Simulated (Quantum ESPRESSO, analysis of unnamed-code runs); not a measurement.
## Vibrations at H_i in Al2O3 (R-3c) from displaced atoms (Quantum ESPRESSO)

Aim: the highest vibrational modes at H_i in Al2O3 (R-3c), charge +1, from forces under small displacements. Model: a cell of 80 host atoms with 1 H put in.

Method: Quantum ESPRESSO plane-wave DFT, PBE, GBRV 1.5 PBE potentials; relaxation and finite-displacement force constants of a defect supercell, in Quantum ESPRESSO 7.5.

## Step 1: Starting point

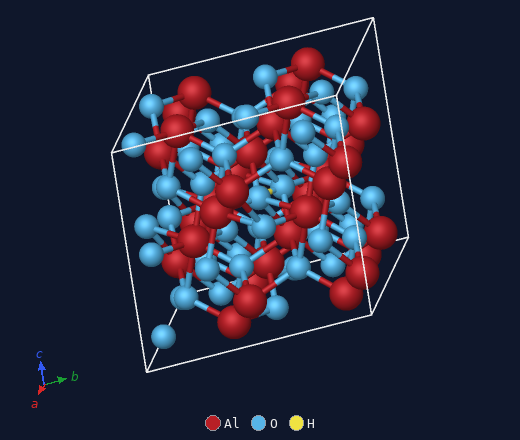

Start, viewed slightly off an axis; aluminium red, oxygen blue, hydrogen yellow. Bonds to atoms that aren't drawn are left out. H lies hidden behind other atoms in this view.

The cell holds 81 atoms: 32 Al, 48 O and 1 H. Its edges and angles: a = 10.377 Å, b = 10.377 Å, c = 10.377 Å, α = 55.3°, β = 55.3°, γ = 55.3°. It derives from Al2O3. Nearest the centre at fractional (0.731, 0.199, 0.496): H81 at 0.01 Å, O49 at 1.00 Å, Al54 at 1.53 Å, Al41 at 1.61 Å, O58 at 1.85 Å, O80 at 1.86 Å, Al53 at 2.16 Å, O46 at 2.32 Å. The cell carries charge +1.

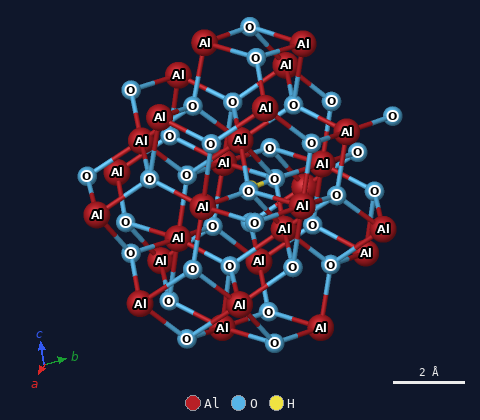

The atoms within 5 Å of the centre. H lies hidden behind other atoms in this view.

The host's cell was relaxed beforehand at this level; the supercell's shortest repeat is 9.6 Å, and it is sampled at the zone centre.

## Step 2: Relaxation

Harmonic modes want a structure without forces; the start is slightly displaced and has no symmetry.

File pw.in:

```
&CONTROL
  calculation = 'relax'
  prefix = 'pwscf'
  outdir = './tmp'
  pseudo_dir = './pseudo'
  tprnfor = .true.
  disk_io = 'low'
  nstep = 90
  forc_conv_thr = 0.00047
  etot_conv_thr = 0.0001
/
&SYSTEM
  ibrav = 0
  nat = 81
  ntyp = 3
  ecutwfc = 45
  ecutrho = 360
  nbnd = 200
  occupations = 'smearing'
  smearing = 'fd'
  degauss = 0.00073499
  tot_charge = 1
  nosym = .true.
/
&ELECTRONS
  conv_thr = 8d-08
  electron_maxstep = 100
  mixing_beta = 0.5
/
&IONS
  ion_dynamics = 'bfgs'
/
ATOMIC_SPECIES
Al    26.9815 al_pbe_v1.uspp.F.UPF
O     15.9990 o_pbe_v1.2.uspp.F.UPF
H      1.0080 h_pbe_v1.4.uspp.F.UPF
CELL_PARAMETERS angstrom
   4.8160606224    2.7805539493    8.7613177564
  -4.8160606224    2.7805539493    8.7613177564
   0.0000000000   -5.5611078986    8.7613177564
ATOMIC_POSITIONS angstrom
Al     0.0000184523    0.0044811831    8.5092438425
Al    -0.0133588776   -0.0068200618   11.1847343434
[... 1 atom line left out ...]
Al    -0.0093071235    0.0073476308    4.6339740295
O      0.9350581766   -1.4042339953    5.4753848204
[... 1 atom line left out ...]
O     -1.6992719781   -0.1326193577    5.4481975722
[... 3 atom lines left out ...]
Al    -0.0229520365   -2.7877202484   12.8793370024
[... 1 atom line left out ...]
Al    -0.0004878256   -2.7672881013    6.3142724647
[... 2 atom lines left out ...]
O      1.6475464669   -2.6543869173   12.0486022255
[... 1 atom line left out ...]
O      0.7192873406   -1.2758829396    9.8651328198
[... 1 atom line left out ...]
O     -0.9234682495   -1.3686991358   12.0366769813
[... 5 atom lines left out ...]
O     -0.7269356157    1.4986450650   12.0412832767
[... 2 atom lines left out ...]
O     -3.1482662488   -0.1299872988   12.0466390931
[... 7 atom lines left out ...]
O     -4.0814300393   -1.5066422212   14.2476782986
[... 3 atom lines left out ...]
Al     2.4093699085    1.3814115494   12.8922356412
Al     2.3780641168    1.3733058626   15.5857105169
[... 1 atom line left out ...]
Al     2.4193813888    1.3775945192    9.0209644689
O      3.3434715422   -0.0230525241    9.8752197072
O      4.1004095556    1.5025661927   12.0427031710
O      0.7348786697    1.2623733982    9.8729612774
O      3.1371636064    2.8930623847    9.8445830300
O      1.6613625406   -0.1324421689   12.0656679548
O      1.4722420347    2.7950427736   12.0470117841
[... 2 atom lines left out ...]
Al     2.3873516910   -1.4023796636   10.7284962126
Al     2.3979618130   -1.4060883815   13.3949983758
O      3.3626163571   -2.8023643138   14.2340135265
[... 1 atom line left out ...]
O      0.7369250154   -1.5024816386   14.2258566821
O      3.1521287478    0.1051868314   14.2349978061
[... 1 atom line left out ...]
O      1.4669467778    0.0043752053   16.4269639368
[... 1 atom line left out ...]
Al    -0.0045280141    2.7782822946   19.9612601215
[... 1 atom line left out ...]
Al    -0.0084535709    2.7598244185   13.4041814298
O      0.9479736699    1.3881663487   14.2452696118
[... 5 atom lines left out ...]
Al    -0.0001860808    0.0125959122   21.6306755847
[... 1 atom line left out ...]
Al    -0.0036870461    0.0005780215   15.0714364935
[... 3 atom lines left out ...]
O     -1.6857392825   -0.1265759197   18.6207313512
[... 2 atom lines left out ...]
O     -0.9348192823    1.3900665287   20.7863817142
H      2.5558722479   -0.1627784711   12.4985874354
K_POINTS gamma
```

Command:

```console
> OMP_NUM_THREADS=1 mpirun -n 4 pw.x -in pw.in > pw.out
```

Log:

```text
[shortened: banners, details of potentials and solvers, and blank lines are left out]
     gamma-point specific algorithms are used
     one sub-group per band group will be used
     scalapack distributed-memory algorithm (size of sub-group:  2*  2 procs)
     bravais-lattice index     =            0
     lattice parameter (alat)  =      19.6101  a.u.
     unit-cell volume          =    4750.5135 (a.u.)^3
     number of atoms/cell      =           81
     number of atomic types    =            3
     number of electrons       =       384.00
     number of Kohn-Sham states=          200
     kinetic-energy cutoff     =      45.0000  Ry
     charge density cutoff     =     360.0000  Ry
     scf convergence threshold =      8.0E-08
     mixing beta               =       0.5000
     number of iterations used =            8  plain     mixing
     energy convergence thresh.=      1.0E-04
     force convergence thresh. =      4.7E-04
     Exchange-correlation=  SLA  PW   PBX  PBC
                           (   1   4   3   4   0   0   0)
     nstep                     =           90
     crystal axes: (cart. coord. in units of alat)
               a(1) = (   0.464099   0.267948   0.844284 )
               a(2) = (  -0.464099   0.267948   0.844284 )
               a(3) = (   0.000000  -0.535896   0.844284 )
     PseudoPot. # 1 for Al read from file:
     al_pbe_v1.uspp.F.UPF
     Pseudo is Ultrasoft + core correction, Zval =  3.0
[...]
PseudoPot. # 2 for O  read from file:
     o_pbe_v1.2.uspp.F.UPF
     Pseudo is Ultrasoft + core correction, Zval =  6.0
[...]
PseudoPot. # 3 for H  read from file:
     h_pbe_v1.4.uspp.F.UPF
     Pseudo is Ultrasoft, Zval =  1.0
     atomic species   valence    mass     pseudopotential
     Al                3.00    26.98150     Al( 1.00)
     O                 6.00    15.99900     O ( 1.00)
     H                 1.00     1.00800     H ( 1.00)
     No symmetry found
     site n.     atom                  positions (alat units)
         1        Al     tau(   1) = (   0.0000018   0.0004318   0.8199929  )
         2        Al     tau(   2) = (  -0.0012873  -0.0006572   1.0778165  )
         3        Al     tau(   3) = (   0.0000869   0.0019372   0.1864647  )
         4        Al     tau(   4) = (  -0.0008969   0.0007081   0.4465527  )
[...]
number of k points=     1  Fermi-Dirac smearing, width (Ry)=  0.0007
                       cart. coord. in units 2pi/alat
        k(    1) = (   0.0000000   0.0000000   0.0000000), wk =   2.0000000
     Dense  grid:   273920 G-vectors     FFT dimensions: ( 120, 120, 120)
     Smooth grid:    96819 G-vectors     FFT dimensions: (  90,  90,  90)
     starting charge     384.9210, renormalised to     384.0000
     Self-consistent Calculation
     iteration #  1     ecut=    45.00 Ry     beta= 0.50
     total energy              =   -1771.66945593 Ry
     estimated scf accuracy    <      17.57651647 Ry
     iteration #  2     ecut=    45.00 Ry     beta= 0.50
     total energy              =   -1776.85157958 Ry
     estimated scf accuracy    <       1.71268264 Ry
     iteration #  3     ecut=    45.00 Ry     beta= 0.50
     total energy              =   -1776.94612223 Ry
     estimated scf accuracy    <       0.17904899 Ry
[...]
c_bands:  1 eigenvalues not converged
[...]
[... 178 further cycles ...]
[...]
estimated scf accuracy    <       0.00000053 Ry
     iteration #  3     ecut=    45.00 Ry     beta= 0.50
     total energy              =   -1777.27103346 Ry
     estimated scf accuracy    <       0.00000007 Ry
     iteration #  4     ecut=    45.00 Ry     beta= 0.50
     total energy              =   -1777.27103347 Ry
     estimated scf accuracy    <          9.2E-09 Ry
     iteration #  5     ecut=    45.00 Ry     beta= 0.50
     End of self-consistent calculation
          k = 0.0000 0.0000 0.0000 ( 12117 PWs)   bands (ev):
   -12.4144 -11.5322 -10.7511 -10.6782 -10.6372 -10.5966 -10.5598 -10.5483
   -10.5318 -10.5240 -10.5221 -10.4957 -10.2567  -9.9654  -9.8903  -9.8063
    -9.7227  -9.6812  -9.6505  -9.5466  -9.5301  -9.5011  -9.4357  -9.3221
    -9.2795  -9.2719  -9.2424  -9.2048  -9.1716  -9.1630  -9.1569  -9.1470
[...]
the Fermi energy is     9.2161 ev
!    total energy              =   -1777.27103347 Ry
     estimated scf accuracy    <          5.2E-10 Ry
     smearing contrib. (-TS)   =       0.00000000 Ry
     internal energy E=F+TS    =   -1777.27103347 Ry
     The total energy is F=E-TS. E is the sum of the following terms:
     one-electron contribution =    -324.07496928 Ry
     hartree contribution      =     440.67548805 Ry
     xc contribution           =    -498.83856735 Ry
     ewald contribution        =   -1395.03298489 Ry
     convergence has been achieved in   5 iterations
     Forces acting on atoms (cartesian axes, Ry/au):
     atom    1 type  1   force =    -0.00010883    0.00000695   -0.00033240
     atom    2 type  1   force =     0.00022380   -0.00003810   -0.00023104
     atom    3 type  1   force =    -0.00001086    0.00017765    0.00004988
     atom    4 type  1   force =    -0.00019112   -0.00006809   -0.00001945
[...]
Total force =     0.001795     Total SCF correction =     0.000031
     Energy error            =      9.6E-06 Ry
     Gradient error          =      4.9E-04 Ry/Bohr
     number of scf cycles    =  30
     number of bfgs steps    =  29
     energy             old  =   -1777.2710238388 Ry
     energy             new  =   -1777.2710334695 Ry
     CASE: energy            _new < energy            _old
     new trust radius        =       0.0038104793 bohr
     new conv_thr            =       0.0000000008 Ry
ATOMIC_POSITIONS (angstrom)
Al               0.0017144084       -0.0063210071        8.5020736810
Al              -0.0949022485        0.0046633220       11.1610860975
Al              -0.0139152063       -0.0085782347        1.9557225140
Al               0.0263018717        0.0079277777        4.6470010336
[...]
Self-consistent Calculation
     iteration #  1     ecut=    45.00 Ry     beta= 0.50
     total energy              =   -1777.27103832 Ry
     estimated scf accuracy    <       0.00000208 Ry
     iteration #  2     ecut=    45.00 Ry     beta= 0.50
     total energy              =   -1777.27103850 Ry
     estimated scf accuracy    <       0.00000025 Ry
     iteration #  3     ecut=    45.00 Ry     beta= 0.50
     total energy              =   -1777.27103854 Ry
     estimated scf accuracy    <       0.00000003 Ry
     iteration #  4     ecut=    45.00 Ry     beta= 0.50
     total energy              =   -1777.27103854 Ry
     estimated scf accuracy    <          4.0E-09 Ry
     iteration #  5     ecut=    45.00 Ry     beta= 0.50
     End of self-consistent calculation
          k = 0.0000 0.0000 0.0000 ( 12117 PWs)   bands (ev):
   -12.4167 -11.5326 -10.7511 -10.6783 -10.6372 -10.5968 -10.5595 -10.5480
   -10.5319 -10.5239 -10.5218 -10.4959 -10.2568  -9.9653  -9.8904  -9.8064
    -9.7228  -9.6812  -9.6505  -9.5467  -9.5299  -9.5011  -9.4356  -9.3220
    -9.2794  -9.2720  -9.2424  -9.2046  -9.1718  -9.1631  -9.1570  -9.1469
[...]
the Fermi energy is     9.2155 ev
!    total energy              =   -1777.27103854 Ry
     estimated scf accuracy    <          2.4E-10 Ry
     smearing contrib. (-TS)   =       0.00000000 Ry
     internal energy E=F+TS    =   -1777.27103854 Ry
     The total energy is F=E-TS. E is the sum of the following terms:
     one-electron contribution =    -324.07705454 Ry
     hartree contribution      =     440.67621695 Ry
     xc contribution           =    -498.83876111 Ry
     ewald contribution        =   -1395.03143984 Ry
     convergence has been achieved in   5 iterations
     Forces acting on atoms (cartesian axes, Ry/au):
     atom    1 type  1   force =    -0.00012297    0.00005640   -0.00029041
     atom    2 type  1   force =     0.00009919   -0.00002367   -0.00013576
     atom    3 type  1   force =    -0.00001004    0.00009434    0.00006075
     atom    4 type  1   force =    -0.00020686   -0.00007743    0.00002267
[...]
Total force =     0.001312     Total SCF correction =     0.000026
     Energy error            =      5.1E-06 Ry
     Gradient error          =      4.2E-04 Ry/Bohr
     bfgs converged in  31 scf cycles and  30 bfgs steps
     (criteria: energy <  1.0E-04 Ry, force <  4.7E-04 Ry/Bohr)
     End of BFGS Geometry Optimization
     Final energy             =   -1777.2710385429 Ry
Begin final coordinates
ATOMIC_POSITIONS (angstrom)
Al               0.0017144084       -0.0063210071        8.5020736810
Al              -0.0949022485        0.0046633220       11.1610860975
Al              -0.0139152063       -0.0085782347        1.9557225140
Al               0.0263018717        0.0079277777        4.6470010336
[...]
End final coordinates
   JOB DONE.
```

Wall time 15 min (4 MPI ranks of Arm Neoverse V1, shared host); peak memory 1.6 GiB.

Step by step (22 of 31):

| step | energy less that of the first step (eV) |
| --- | --- |
| 0 | 0.0000 |
| 1 | -1.8764 |
| 3 | -2.3672 |
| 4 | -2.5116 |
| 6 | -2.7040 |
| 7 | -2.8070 |
| 9 | -2.9222 |
| 10 | -2.9688 |
| 11 | -3.0176 |
| 13 | -3.1925 |
| 14 | -3.3227 |
| 16 | -3.4691 |
| 17 | -3.5985 |
| 19 | -3.6879 |
| 20 | -3.7133 |
| 21 | -3.7263 |
| 23 | -3.7418 |
| 24 | -3.7451 |
| 26 | -3.7478 |
| 27 | -3.7483 |
| 29 | -3.7487 |
| 30 | -3.7488 |

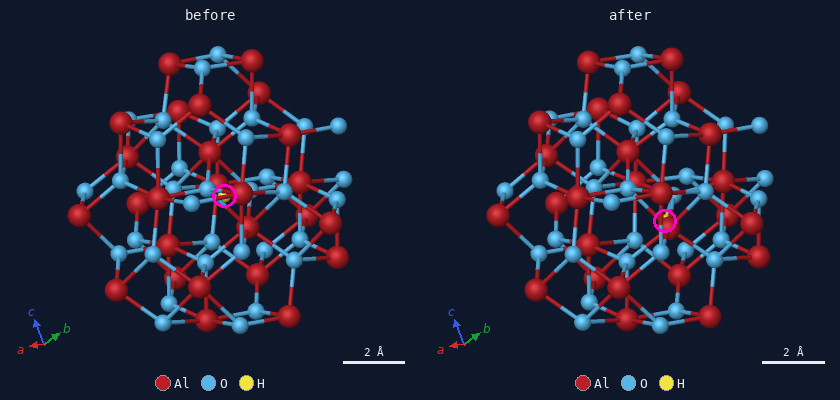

Before and after: the atoms that start within 5 Å of the centre. H81, which moves most, is ringed if it is among them. H lies hidden behind other atoms in this view.

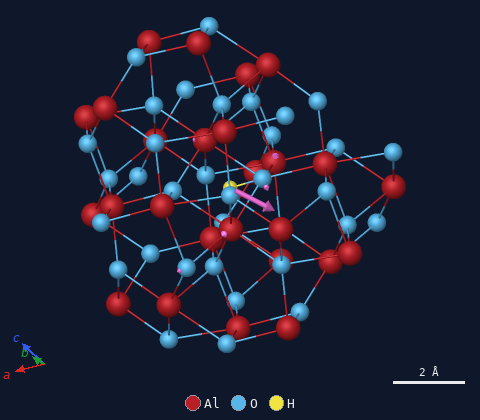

Displacements in the relaxation near the centre, scaled; the longest in the cell stands for 1.45 Å.

The atoms that moved most (Å):

| atom | dx | dy | dz | length |
| --- | --- | --- | --- | --- |
| H81 | -0.342 | 0.564 | -1.289 | 1.448 |
| O49 | 0.005 | 0.173 | -0.076 | 0.189 |
| Al41 | 0.025 | 0.112 | 0.142 | 0.183 |
| Al53 | 0.032 | -0.146 | -0.080 | 0.169 |
| O45 | -0.087 | 0.016 | 0.065 | 0.110 |
| O7 | 0.057 | 0.035 | 0.075 | 0.101 |
| Al54 | 0.069 | -0.027 | 0.048 | 0.088 |
| Al2 | -0.082 | 0.011 | -0.024 | 0.086 |

First to last step the energy falls by 3.749 eV; the largest move, 1.45 Å, is that of H81.

## Step 3: Displaced atoms

Forces at +u and −u give one row of force constants by a central difference; the threshold is tighter, since small differences of forces are read.

4 atoms, the light atom and those nearest to it (O45, O49, Al53 and H81) are moved by ±0.015 Å along x, y and z, one at a time: 24 runs. The first:

File pw.in:

```
&CONTROL
  calculation = 'scf'
  prefix = 'pwscf'
  outdir = './tmp'
  pseudo_dir = './pseudo'
  tprnfor = .true.
  disk_io = 'low'
/
&SYSTEM
  ibrav = 0
  nat = 81
  ntyp = 3
  ecutwfc = 45
  ecutrho = 360
  nbnd = 200
  occupations = 'smearing'
  smearing = 'fd'
  degauss = 0.00073499
  tot_charge = 1
  nosym = .true.
/
&ELECTRONS
  conv_thr = 2d-09
  electron_maxstep = 100
  mixing_beta = 0.5
  startingpot = 'file'
  startingwfc = 'file'
/
ATOMIC_SPECIES
Al    26.9815 al_pbe_v1.uspp.F.UPF
O     15.9990 o_pbe_v1.2.uspp.F.UPF
H      1.0080 h_pbe_v1.4.uspp.F.UPF
CELL_PARAMETERS angstrom
   4.8160606224    2.7805539493    8.7613177564
  -4.8160606224    2.7805539493    8.7613177564
   0.0000000000   -5.5611078986    8.7613177564
ATOMIC_POSITIONS angstrom
Al     0.0017144084   -0.0063210071    8.5020736810
Al    -0.0949022485    0.0046633220   11.1610860976
[... 38 atom lines left out ...]
Al     2.4344842778    1.4935975392   13.0346107410
[... 7 atom lines left out ...]
O      1.6663399422    0.0407152355   11.9900859001
[... 4 atom lines left out ...]
Al     2.4669101614   -1.4330311580   13.4433911861
[... 3 atom lines left out ...]
O      3.1404759976    0.1115377962   14.2507822774
[... 21 atom lines left out ...]
O     -0.9628181288    1.3795070522   20.8236130121
H      2.2142738689    0.4007764221   11.2097190209
K_POINTS gamma
```

Log:

```text
[shortened: banners, details of potentials and solvers, and blank lines are left out]
[banner, memory and clock lines left out]
     gamma-point specific algorithms are used
     one sub-group per band group will be used
     bravais-lattice index     =            0
     lattice parameter (alat)  =      19.6101  a.u.
     unit-cell volume          =    4750.5135 (a.u.)^3
     number of atoms/cell      =           81
     number of atomic types    =            3
     number of electrons       =       384.00
     number of Kohn-Sham states=          200
     kinetic-energy cutoff     =      45.0000  Ry
     charge density cutoff     =     360.0000  Ry
     scf convergence threshold =      2.0E-09
     mixing beta               =       0.5000
     number of iterations used =            8  plain     mixing
     Exchange-correlation=  SLA  PW   PBX  PBC
                           (   1   4   3   4   0   0   0)
     crystal axes: (cart. coord. in units of alat)
[...]
The initial density is read from file :
     ./tmp/pwscf.save/charge-density
     Self-consistent Calculation
     iteration #  1     ecut=    45.00 Ry     beta= 0.50
     total energy              =   -1777.26687013 Ry
     estimated scf accuracy    <       0.02574653 Ry
     iteration #  2     ecut=    45.00 Ry     beta= 0.50
[...]
total energy              =   -1777.27092112 Ry
     estimated scf accuracy    <       0.00000001 Ry
     iteration #  8     ecut=    45.00 Ry     beta= 0.50
[...]
k = 0.0000 0.0000 0.0000 ( 12117 PWs)   bands (ev):
   -12.4296 -11.5338 -10.7515 -10.6785 -10.6368 -10.5973 -10.5615 -10.5464
[...]
the Fermi energy is     9.2102 ev
!    total energy              =   -1777.27092112 Ry
     estimated scf accuracy    <          2.0E-09 Ry
[...]
convergence has been achieved in   8 iterations
     Forces acting on atoms (cartesian axes, Ry/au):
     atom    1 type  1   force =    -0.00060813    0.00005048   -0.00057183
[...]
Total force =     0.010102     Total SCF correction =     0.000086
```

Run time: 36 s. Hardware: 4 MPI ranks; peak memory 1.2 GiB; 2.4 min of CPU time.

Force on H81 when it is itself moved (eV/Å):

| move | Fx | Fy | Fz |
| --- | --- | --- | --- |
| −x | 0.1574 | 0.1038 | -0.1769 |
| +x | -0.1633 | -0.0949 | 0.1556 |
| −y | 0.0955 | 0.1428 | -0.1202 |
| +y | -0.1031 | -0.1421 | 0.1112 |
| −z | -0.1591 | -0.1078 | 0.2947 |
| +z | 0.1740 | 0.1242 | -0.3262 |

The 24 runs took 14 min together.

## Step 4: The modes

The force constants among the moved atoms are symmetrised, corrected on the diagonal by the sum over all atoms, weighted by the masses and diagonalised.

Frequencies (cm⁻¹): 340, 376, 390, 417, 432, 473, 510, 532, 616, 923, 1260, 3044.

The highest, neighbours within 1.3 cm⁻¹ together:

| mode (cm⁻¹) | modes | mostly on | share |
| --- | --- | --- | --- |
| 3044 | 1 | H81 | 0.94 |
| 1260 | 1 | H81 | 0.97 |
| 923 | 1 | H81 | 0.86 |
| 616 | 1 | O45 | 0.81 |
| 532 | 1 | 2 O atoms | 0.65 |
| 510 | 1 | 2 O atoms | 0.77 |
| 473 | 1 | O49 | 0.59 |
| 432 | 1 | 2 O atoms | 0.71 |

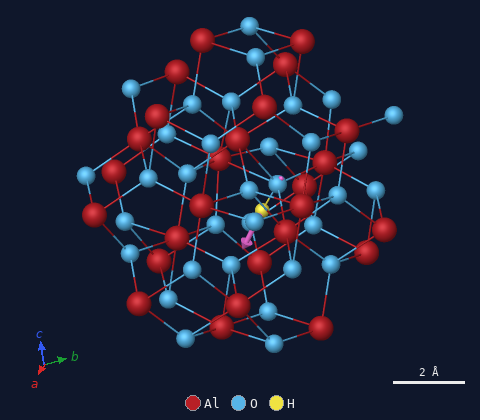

Displacements in the mode at 3044 cm⁻¹; arrows are exaggerated.

With one mass changed (modes that lie mostly on that atom and can be followed):

| atom | new mass (u) | mode (cm⁻¹) | with the new mass (cm⁻¹) | old over new |
| --- | --- | --- | --- | --- |
| H81 | 2.014 | 3044 | 2218 | 1.373 |
| H81 | 2.014 | 1260 | 906 | 1.391 |
| H81 | 2.014 | 923 | 710 | 1.300 |

## Step 5: What came out

| Property | Result |
| --- | --- |
| atoms displaced | 4 |
| highest modes | 3044, 1260, 923, 616 cm⁻¹ |
| highest mode lies on | H81, share 0.94 |

What this shows: The highest mode lies at 3044 cm⁻¹, with a share of 0.94 on H81. In the relaxed cell the nearest neighbours of H81 are O49 at 1.02 Å, O45 at 1.69 Å and Al53 at 2.04 Å. A mass of 2.01 u on H81 moves the 3044 cm⁻¹ mode to 2218 cm⁻¹, a ratio of 1.373 against 1.414 for the atom alone on a fixed wall. The host's spectrum isn't part of this session; modes inside it are discrete here only because the other atoms are held. The runs told in this session's steps took 29 min of wall time together, on 4 MPI ranks. Limits: harmonic modes at zero temperature, one cell at the zone centre, and PBE's own bond lengths, which move frequencies by a few per cent; hydrogen in a bridge or a short hydrogen bond is strongly anharmonic, and modes on the outer displaced atoms depend on the cut.

[Logs are printed without paths, hosts, clocks, repeated set-up lines and the standing remarks that a program may print on its own settings, such as how far it seeks lower states.]

[Hosts, paths, dates, database ids (printed as entryN), source tags and the programs' standing remarks are cut or masked in the printed files.]
